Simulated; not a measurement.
# Fermi surface of Nb$_{3}$Cr (Fm-3m)

Input file:

```yaml
crystal:
  lattice:
    - [0.0, 3.218895, 3.218895]
    - [3.218895, 0.0, 3.218895]
    - [3.218895, 3.218895, 0.0]
  atoms:
    - { symbol: Nb, position: [0.75, 0.75, 0.75] }
    - { symbol: Nb, position: [0.25, 0.25, 0.25] }
    - { symbol: Nb, position: [0.5, 0.5, 0.5] }
    - { symbol: Cr, position: [0.0, 0.0, 0.0] }
basis:
  ecutwfc: 420
kpoints:
  mp_grid: { grid: [10, 10, 10] }
hamiltonian:
  xc: pbe
scf:
  occupations: { method: gaussian, width: 0.05 }
output:
  forces: true
  eigenvalues: true
  eigenstates:
    nscf_kmesh: { grid: [32, 32, 32] }
    top_band: c6
    de_dk: true
    localisation: true
  stress: true
checkpoint:
  write: ck
  compress: false
  write_wavefunctions: false
  write_every: 100000
```

Command:

```sh
dft run input.yaml --threads 1 --pin off --max-ram 3072MiB --backend cpu --events-out ev --progress --plain --runs-dir out
```

Method: DFT PBE, scalar-relativistic, plane waves, PAW; levels and slopes on a dense k mesh at the converged density. No spin polarisation. The levels come from a k mesh of 32×32×32 points. Cell and positions as given, without relaxation. The cell comes from a database of computed structures, not from a measurement.

### 1. The sheets

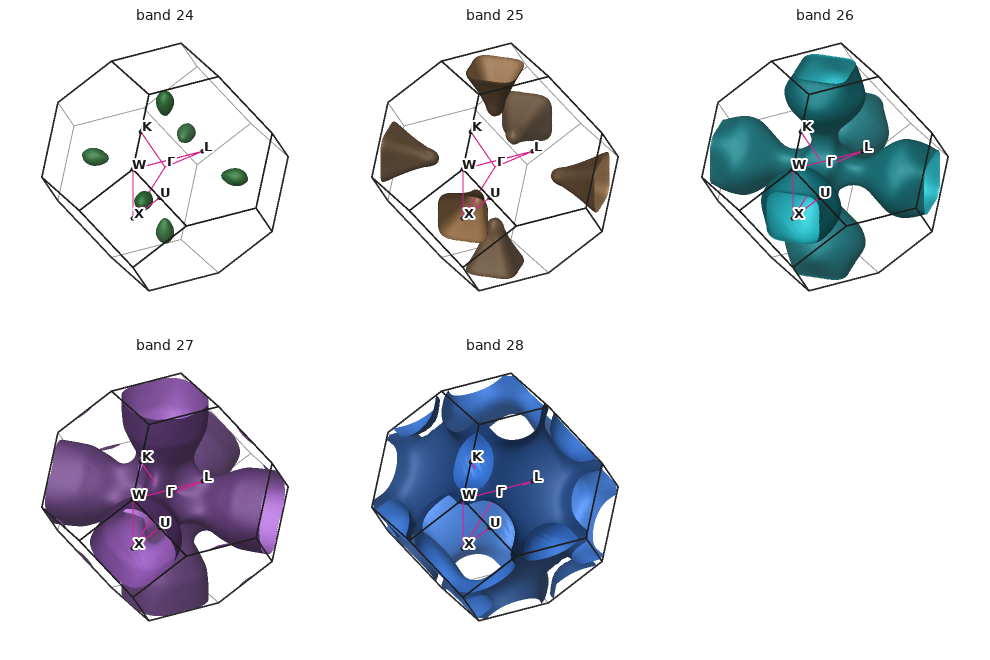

Fermi surface of this crystal. Each panel holds one band. The brighter face of a sheet looks towards empty states.

> What does each sheet look like, and where are the electron and hole pockets?

Five bands cross the Fermi level; this is a three-dimensional metal.

Band 24: six hole pockets on the Γ–X line (each 0.08 % of the zone).
Band 25: three hole pockets centred at X (each 1.8 % of the zone).
Band 26: a multiply connected open sheet, with filled and empty regions both running through the repeated zones in all directions (the band is filled at L, W, K and U and empty at Γ and X).
Band 27: an open network that joins neighbouring zones in all directions (the band is filled at L and W and empty at Γ, X, K and U).
Band 28: an open electron network that joins neighbouring zones in all directions (24 % of the zone).
A pocket cut by a face of the zone is counted once with the part on the opposite face.
The shape of the surface of band 24 changes its kind within 0.04 eV of this level, so small parts may appear, vanish, join or separate.

> How large are the density of states and the plasma frequency?

The density of states at the Fermi level is 5.0 states/eV per primitive cell. The intraband plasma frequency is 7.4 eV in all directions.

### 2. Cuts and bands

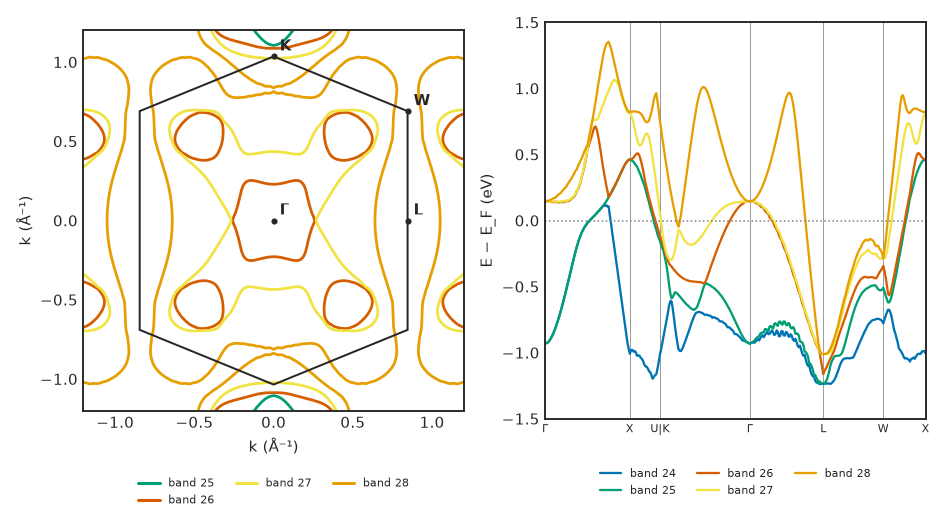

This crystal: cut through the Fermi surface in the plane through Γ, L and W, and the bands that cross the Fermi level.

> Give each band's level at the labelled points, in eV from the Fermi level.

| band | Γ | X | L | W | K | U |
| --- | --- | --- | --- | --- | --- | --- |
| band 24 | −0.93 | −1.01 | −1.24 | −0.78 | −1.02 | −1.02 |
| band 25 | −0.93 | +0.46 | −1.24 | −0.51 | −0.15 | −0.15 |
| band 26 | +0.15 | +0.46 | −1.16 | −0.35 | −0.12 | −0.12 |
| band 27 | +0.15 | +0.82 | −1.01 | −0.28 | +0.07 | +0.07 |
| band 28 | +0.15 | +0.82 | −1.01 | −0.28 | +0.76 | +0.76 |

Negative values are filled states.

### 3. Speeds

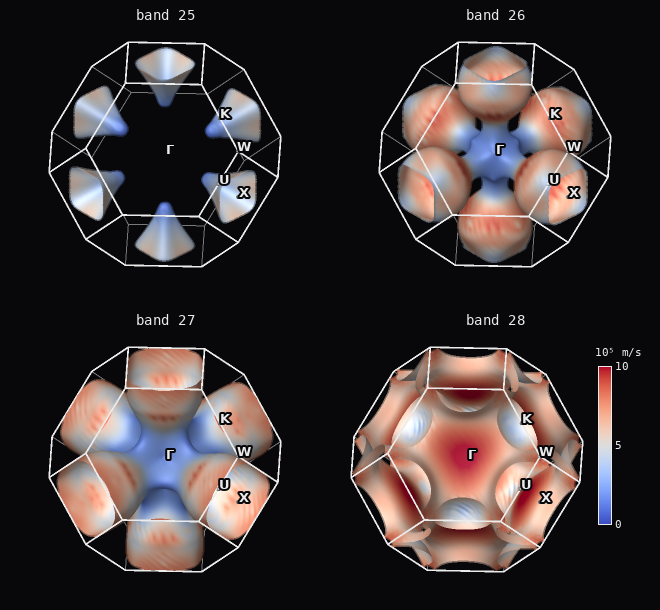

Fermi surface of this crystal (the four sheets of greatest area among five bands), coloured by the Fermi speed.

> How fast are the electrons on each sheet?

Band 25: 1.4 to 5.8 × 10⁵ m/s over most of the sheet, 3.6 × 10⁵ m/s on average over states. Band 26: 2.0 to 8.6 × 10⁵ m/s over most of the sheet, 5.0 × 10⁵ m/s on average over states. Band 27: 2.0 to 7.8 × 10⁵ m/s over most of the sheet, 4.3 × 10⁵ m/s on average over states. Band 28: 4.5 to 10 × 10⁵ m/s over most of the sheet, 6.7 × 10⁵ m/s on average over states.

### 4. Weight on the atoms

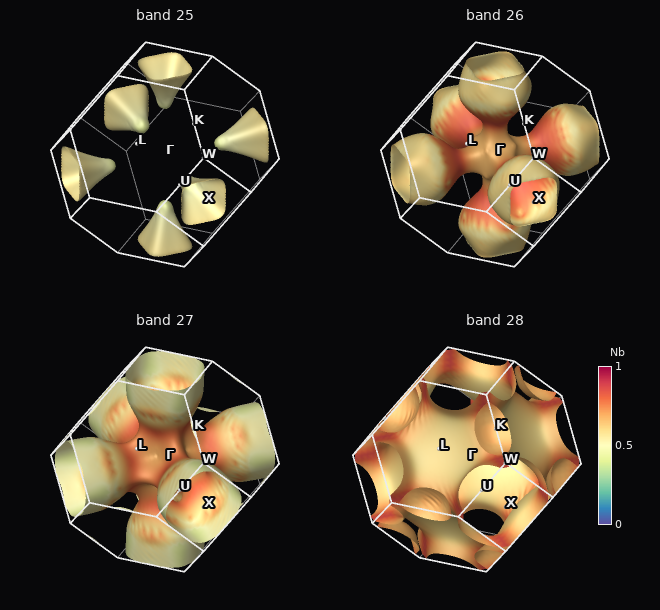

Fermi surface of this crystal (the four sheets of greatest area among five bands), coloured by the weight of the states on Nb (Voronoi cells).

> On which elements do the states at the Fermi level lie?

Band 25: Nb (52 %) and Cr (48 %). Band 26: Nb (67 %) and Cr (33 %). Band 27: Nb (66 %) and Cr (34 %). Band 28: Nb (67 %) and Cr (33 %).

Spin-orbit coupling is left out; with Nb it can split, shift or remove sheets. A magnetic state wasn't tried and may lie lower. Necks and pockets thinner than about two mesh steps aren't resolved, so separate pockets may in truth be joined.

The run (self-consistency and the dense mesh) took 41 s on 1 thread of Intel(R) Xeon(R) 6975P-C (Granite Rapids), with other jobs on the host, peak memory 1.1 GiB.
